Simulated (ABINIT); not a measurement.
**Quasiparticle gap of AlAs (F-43m) in ABINIT**

How does a plane-wave GW calculation on AlAs (F-43m) run from the first input to the gap?

Program: ABINIT 10.8.3. Level of theory: PBE and many-body steps on it, plane waves. Results are calculated unless marked as measured.

**The experiments to reproduce.**

- Gap 3.018 eV: lowest direct gap at Gamma; earlier measurement quoted from literature, technique not stated; 300 K; bulk crystal (pure AlAs, literature value used as model input) (quoted in “Simultaneous Measurement of Mid-Infrared Refractive Indices in Thin-Film Heterostructures: Methodology and Results for GaAs/AlGaAs”, 2023, arxiv:2301.08293).

Report form: the programs' logs are mostly left out.

## (1) The structure

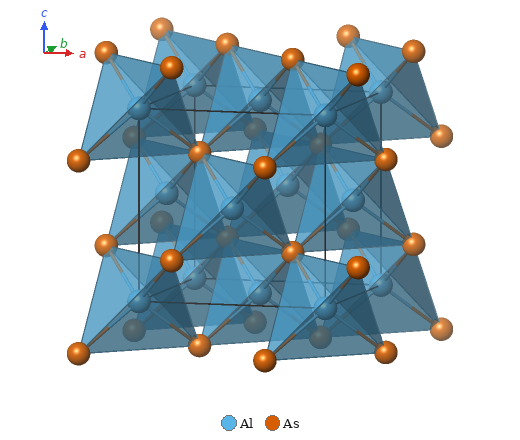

The starting structure, seen slightly off an axis (aluminium blue, arsenic orange). This picture shows the conventional cell, with its axes. Some periodic images of atoms are drawn too.

The cell and positions come from the Crystallography Open Database and are kept as given unless a step says otherwise.

## (2) Ground state

This step: ABINIT 10.8.3; DFT, PBE, plane waves, norm-conserving pseudopotentials.

The ground-state density comes first.

Input file run.abi:

```
acell 3*1.0 Angstrom
rprim 
  0.000000000000 2.830400000000 2.830400000000
  2.830400000000 0.000000000000 2.830400000000
  2.830400000000 2.830400000000 -0.000000000000
ntypat 2
znucl 13 33
natom 2
typat 1 2
xred 
  0.000000000000 0.000000000000 0.000000000000
  0.250000000000 0.250000000000 0.250000000000
pp_dirpath "pseudos"
pseudos "Al.upf, As.upf"
ecut 44
ngkpt 6 6 6
nshiftk 1
shiftk 0 0 0
kptopt 1
chksymbreak 0
nband 18
occopt 1
tolvrs 1e-10
nstep 60
prtwf 0
optforces 0
optstress 0
indata_prefix "in"
outdata_prefix "out"
tmpdata_prefix "tmp"
```

The run is started by

```
$ OMP_NUM_THREADS=1 mpirun -n 8 abinit run.abi > log
```

Wall time 8.9 s (8 MPI ranks of Arm Neoverse V1, shared host); peak memory 0.65 GiB.

This step gave:

| Property | Result |
| --- | --- |
| total energy | -8370.2986 eV |
| gap | 1.436 eV |
| k of the valence top | 0, 0, 0 |
| k of the conduction bottom | 0.5, 0.5, 0 |
| least direct gap | 2.044 eV |

The gap is indirect, with the least direct gap 0.61 eV higher.

## (3) Bands along the symmetry lines

Levels along a band path, at the cheap level, show where the edges lie and whether the meshes to come will hold them.

Input file run.abi:

```
acell 3*1.0 Angstrom
rprim 
  0.000000000000 2.830400000000 2.830400000000
  2.830400000000 0.000000000000 2.830400000000
  2.830400000000 2.830400000000 -0.000000000000
ntypat 2
znucl 13 33
natom 2
typat 1 2
xred 
  0.000000000000 0.000000000000 0.000000000000
  0.250000000000 0.250000000000 0.250000000000
pp_dirpath "pseudos"
pseudos "Al.upf, As.upf"
ecut 44
iscf -2
irdden 1
kptopt 0
nkpt 50
kpt 
  0.00000000 0.00000000 0.00000000
  -0.06250000 -0.06250000 0.00000000
  -0.12500000 -0.12500000 0.00000000
  -0.18750000 -0.18750000 0.00000000
  -0.25000000 -0.25000000 0.00000000
  -0.31250000 -0.31250000 0.00000000
  -0.37500000 -0.37500000 0.00000000
  -0.43750000 -0.43750000 0.00000000
  -0.50000000 -0.50000000 0.00000000
  -0.48437500 -0.48437500 0.03125000
  -0.46875000 -0.46875000 0.06250000
  -0.45312500 -0.45312500 0.09375000
  -0.43750000 -0.43750000 0.12500000
  -0.42187500 -0.42187500 0.15625000
  -0.40625000 -0.40625000 0.18750000
  -0.39062500 -0.39062500 0.21875000
  -0.37500000 -0.37500000 0.25000000
  -0.37500000 0.00000000 0.37500000
  -0.32812500 0.00000000 0.32812500
  -0.28125000 0.00000000 0.28125000
  -0.23437500 0.00000000 0.23437500
  -0.18750000 0.00000000 0.18750000
  -0.14062500 0.00000000 0.14062500
  -0.09375000 0.00000000 0.09375000
  -0.04687500 0.00000000 0.04687500
  0.00000000 0.00000000 0.00000000
  0.00000000 0.00000000 0.06250000
  0.00000000 0.00000000 0.12500000
  0.00000000 0.00000000 0.18750000
  0.00000000 0.00000000 0.25000000
  0.00000000 0.00000000 0.31250000
  0.00000000 0.00000000 0.37500000
  0.00000000 0.00000000 0.43750000
  -0.00000000 -0.00000000 0.50000000
  -0.06250000 -0.03125000 0.46875000
  -0.12500000 -0.06250000 0.43750000
  -0.18750000 -0.09375000 0.40625000
  -0.25000000 -0.12500000 0.37500000
  -0.31250000 -0.15625000 0.34375000
  -0.37500000 -0.18750000 0.31250000
  -0.43750000 -0.21875000 0.28125000
  -0.50000000 -0.25000000 0.25000000
  -0.50000000 -0.28125000 0.21875000
  -0.50000000 -0.31250000 0.18750000
  -0.50000000 -0.34375000 0.15625000
  -0.50000000 -0.37500000 0.12500000
  -0.50000000 -0.40625000 0.09375000
  -0.50000000 -0.43750000 0.06250000
  -0.50000000 -0.46875000 0.03125000
  -0.50000000 -0.50000000 0.00000000
istwfk *1
nband 23
nbdbuf 5
tolwfr 1e-07
nstep 50
prtwf 0
prtvol 0
indata_prefix "in"
outdata_prefix "out"
tmpdata_prefix "tmp"
```

The job ended after 12 s (8 MPI ranks; peak memory 0.58 GiB; 97 s of CPU time).

This step gave:

| Property | Result |
| --- | --- |
| gap | 1.436 eV |
| k of the valence top | 0, 0, 0 |
| k of the conduction bottom | -0.5, -0.5, 0 |
| least direct gap | 2.044 eV |

The gap is 1.436 eV, as in the run before at this level.

Electronic bands along the path, in eV, zero at the top of the highest filled band:

```
    point  band 10  band 11  band 12  band 13  band 14  band 15  band 16  band 17
        Γ   -11.87     0.00     0.00     0.00     2.04     4.29     4.29     4.29
        X    -9.91    -5.43    -2.17    -2.17     1.44     2.30    10.32    10.32
        U    -9.94    -5.17    -3.41    -1.80     2.24     4.98     8.18     8.33
jump to K    -9.94    -5.17    -3.41    -1.80     2.24     4.98     8.18     8.33
        Γ   -11.87     0.00     0.00     0.00     2.04     4.29     4.29     4.29
        L   -10.46    -5.57    -0.83    -0.83     2.14     4.69     4.69     7.76
        W    -9.88    -5.08    -3.18    -2.82     4.33     5.65     5.71     6.07
        X    -9.91    -5.43    -2.17    -2.17     1.44     2.30    10.32    10.32
```

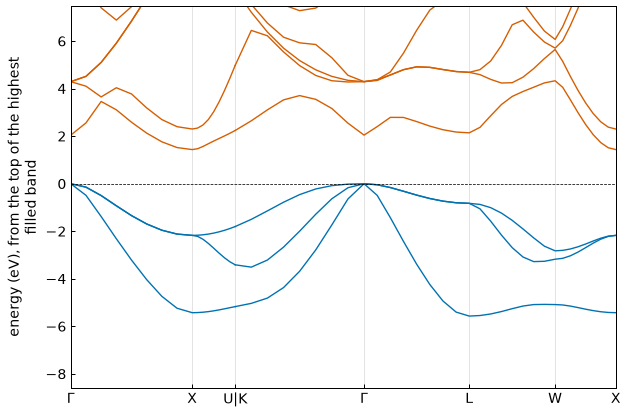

Electronic bands along the path; lines of filled and empty bands in two colours.

## (4) Empty states on the mesh, 4×4×4 mesh, 357 bands

The sums over transitions need many empty states on a uniform mesh; this step solves for them.

Input file run.abi:

```
acell 3*1.0 Angstrom
rprim 
  0.000000000000 2.830400000000 2.830400000000
  2.830400000000 0.000000000000 2.830400000000
  2.830400000000 2.830400000000 -0.000000000000
ntypat 2
znucl 13 33
natom 2
typat 1 2
xred 
  0.000000000000 0.000000000000 0.000000000000
  0.250000000000 0.250000000000 0.250000000000
pp_dirpath "pseudos"
pseudos "Al.upf, As.upf"
ecut 44
ngkpt 4 4 4
nshiftk 1
shiftk 0 0 0
kptopt 1
chksymbreak 0
irdden 1
istwfk *1
nband 357
prtvol 0
optdriver 6
gwr_task "HDIAGO"
paral_kgb 0
occopt 1
indata_prefix "in"
outdata_prefix "out"
tmpdata_prefix "tmp"
```

Run time: 65 s. Hardware: 8 MPI ranks; peak memory 8.3 GiB; 8.6 min of CPU time.

This step gave:

```yaml
gap: 1.436 eV
k_of_the_valence_top: 0, 0, 0
k_of_the_conduction_bottom: 0.5, 0.5, 0
least_direct_gap: 2.044 eV
k_points_computed: 8
lowest_point_of_the_top_converged_band_above_the_valence_top: 207.7780 eV
```

On this mesh the gap is 1.436 eV.

## (5) Screening, 4×4×4 mesh, 349 bands, screening to 359.2 eV

The RPA dielectric matrix is built and inverted for each q.

This step: RPA screening on PBE, plane waves, norm-conserving pseudopotentials.

run.abi, as its differences from that of step 4:

```diff
@@ -20,10 +20,11 @@
 chksymbreak 0
-irdden 1
 istwfk *1
-nband 357
-prtvol 0
-optdriver 6
-gwr_task "HDIAGO"
-paral_kgb 0
 occopt 1
+irdwfk 1
+optdriver 3
+nband 349
+ecuteps 13.2
+inclvkb 2
+awtr 1
+symchi 1
 indata_prefix "in"
```

It took 4.3 min on 8 MPI ranks; peak memory 3.8 GiB.

This step gave:

| Quantity | Value |
| --- | --- |
| ε∞ with local fields, on this mesh, along the program's q direction | 14.23 |
| the same without local fields | 15.96 |
| plasma frequency | 28.12 eV |
| plane waves in the screening matrix | 725 |

Local fields lower ε∞ by 11 %. On a Γ-centred mesh this coarse the value itself is usually too large, while a short band sum pulls it down.

## (6) Self-energy, 4×4×4 mesh, 349 bands, screening to 359.2 eV

The self-energy is evaluated for the states that the input lists, and the levels follow from it, in one-shot runs by the linearised quasiparticle equation.

This step: G0W0 on PBE, plane waves, norm-conserving pseudopotentials.

run.abi, as its differences from that of step 5:

```diff
@@ -23,8 +23,19 @@
 irdwfk 1
-optdriver 3
+optdriver 4
 nband 349
+gwcalctyp 0
+ecutsigx 44
+symsigma 1
+nkptgw 3
+kptgw 
+  0.0000000000 0.0000000000 0.0000000000
+  0.5000000000 0.5000000000 0.0000000000
+  0.5000000000 0.0000000000 0.0000000000
+bdgw 
+  11 17
+  12 15
+  12 16
 ecuteps 13.2
-inclvkb 2
-awtr 1
-symchi 1
+irdscr 1
+ppmodel 1
 indata_prefix "in"
```

Wall time 3.1 min (8 MPI ranks); peak memory 5.1 GiB.

This step gave:

```yaml
g0w0_gap_on_the_points_computed: 2.040 eV
starting_gap_on_the_mesh: 1.436 eV
k_of_the_valence_top: 0, 0, 0
k_of_the_conduction_bottom: 0.5, 0.5, 0
z_at_the_valence_top: 0.786
z_at_the_conduction_bottom: 0.803
least_direct_g0w0_gap_on_the_computed_points: 2.81 eV
```

The gap on the mesh goes from 1.44 eV to 2.04 eV, a correction of +0.60 eV.

Limits: finite bands, cutoff and mesh; no spin-orbit coupling; coarse k mesh. v1 is the top filled band, c1 the lowest empty one. The levels before and after the correction (eV, zero at the valence-band top of each column):

```
           conduction bottom  valence top
Kohn-Sham               1.44         0.00
     G0W0               2.04         0.00
```

```
                       level  energy (eV)
Kohn-Sham            Γ v3-v1        0.000
Kohn-Sham               Γ c1        2.044
Kohn-Sham            Γ c2-c4        4.293
Kohn-Sham  (0.5 0.5 0) v2-v1       -2.173
Kohn-Sham     (0.5 0.5 0) c1        1.436
Kohn-Sham     (0.5 0.5 0) c2        2.301
     G0W0            Γ v3-v1        0.000
     G0W0               Γ c1        2.810
     G0W0            Γ c2-c4        5.043
     G0W0  (0.5 0.5 0) v2-v1       -2.334
     G0W0     (0.5 0.5 0) c1        2.040
     G0W0     (0.5 0.5 0) c2        3.021
```

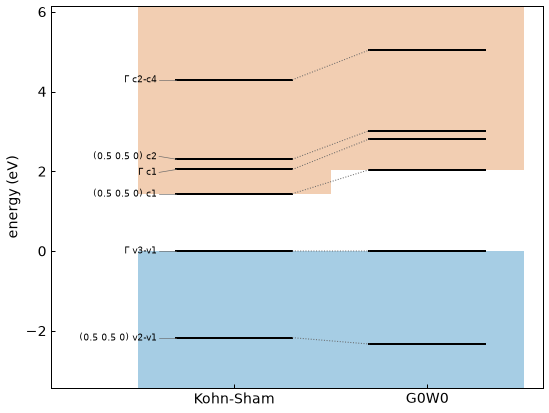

Levels before and after the correction. Shaded: valence and conduction bands.

## (7) Where the time went

Times are wall times on 8 MPI ranks of Arm Neoverse V1, shared host, good to a factor of about two.

```
                          step     time  share  memory (GiB)
                  ground state    8.9 s    2 %          0.65
bands along the symmetry lines     12 s    2 %          0.58
      empty states on the mesh     65 s   12 %           8.3
                     screening  4.3 min   49 %           3.8
                   self-energy  3.1 min   35 %           5.1
```

## (8) What came out

```
PBE gap              : 1.44 eV, indirect
G0W0 gap on the mesh : 2.04 eV
GW settings          : 4×4×4 mesh, 349 bands, screening to 359.2 eV, Godby-Needs plasmon pole
known limits         : not at the basis limit; no spin-orbit coupling; coarse k mesh
```

G0W0 moves the gap on the mesh from 1.44 eV to 2.04 eV (+0.60 eV), with Z of 0.79 and 0.80 at the edges. Local fields lower the RPA ε∞ on this mesh from 15.96 to 14.23; a Γ-centred mesh this coarse tends to raise both, most where the direct gap is narrow, while a short band sum lowers them. Only 3 of the mesh's irreducible points were corrected, so a valley elsewhere could overtake. Against experiment, by G0W0@PBE: the direct gap of 2.81 eV lies −0.21 eV from the measured 3.018 eV (direct, 300 K, quoted 2023). An exciton line or allowed optical edge lies below the quasiparticle gap by the binding energy; a forbidden edge can push the onset above it. The calculation has static nuclei and no excitons; a measured gap holds zero-point and thermal motion, which mostly lowers it. Bands and cutoff are finite, so the gap is not at the basis limit. The miss can reach some tenths of an eV and take either sign; the mesh is an error of its own. In the G0W0 run levels were corrected at 3 k points alone, so a gap called «on the mesh» is the least over those, and an edge elsewhere would be missed. The 4×4×4 mesh is coarse for this cell, which bears on the long-range parts of exchange and screening. The many-body steps are scalar-relativistic: spin-orbit coupling is not in them.

[Paths, hosts, dates, memory and timing lines, banners, echoed tables and standing remarks are left out of the program output.]

[Logs are printed without paths, hosts, clocks, repeated set-up lines and the standing remarks that a program may print on its own settings, such as how far it seeks lower states.]

[Runs of the session that timed out or met a known fault of the program may be left out.]

[Hosts, paths, dates, database ids (printed as entryN), source tags and the programs' standing remarks are cut or masked in the printed files.]

[G0W0 gaps are taken among the corrected bands and points alone; a level outside them can change the order at an edge.]

[Where the unnamed code stands beside ABINIT at settings called matched, ABINIT's density can come from a denser mesh and the files from another edition; pairs whose starting gaps differed by over 0.03 eV were left out, so agreement reads better than it is.]
